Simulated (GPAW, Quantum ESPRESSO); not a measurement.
# The K absorption edge of Cu beside the emission into the same level

Copper (Cu) in the cubic space group Fm3̄m; a = 3.615 Å. Nearest to the absorbing atom are 12 Cu at 2.56 Å. The Cu K edge was computed with PBE in GPAW, from dipole transitions into the empty bands. The core level stays filled, so the final states are those of the ground state. The lines are broadened by a Gaussian of 1.55 eV full width that widens to 3.5 eV at 25 eV.

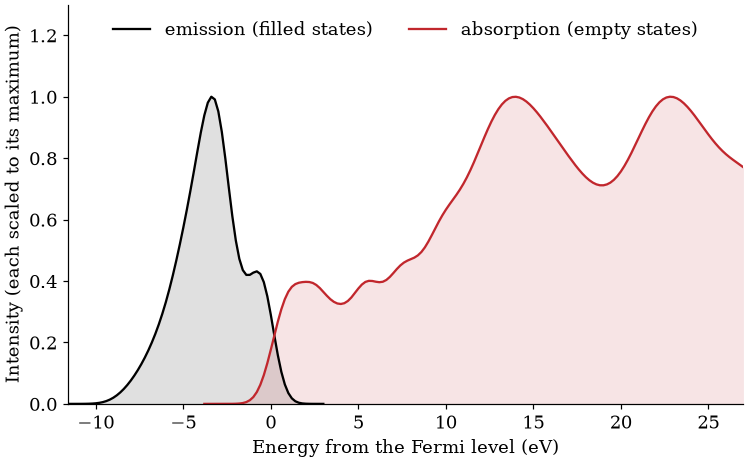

The emission is strongest 3.4 eV below the Fermi level, the absorption 22.8 eV above it. There is no gap on the mesh used, so the filled and empty parts meet. Both parts show p states of the Cu atom: emission the filled ones, absorption the empty ones. Small even ripples can come from the mesh. The missing core hole would change the absorption, in the first few eV most of all.

Measured cost of the runs behind these results (PBE, Cu, 1 atom), all on 4 MPI ranks of Arm Neoverse V2, shared host:

| program | run | k-mesh | cutoff | spectrum's k-mesh | empty bands | wall time |
| --- | --- | --- | --- | --- | --- | --- |
| Quantum ESPRESSO's pw.x | SCF | 13×13×13 | 60 Ry | – | – | 2.6 s |
| GPAW | core-level spectrum | 16×16×16 | 500 eV | 14×14×14 | 10 | – |

[This study's Quantum ESPRESSO runs used version 7.5.]
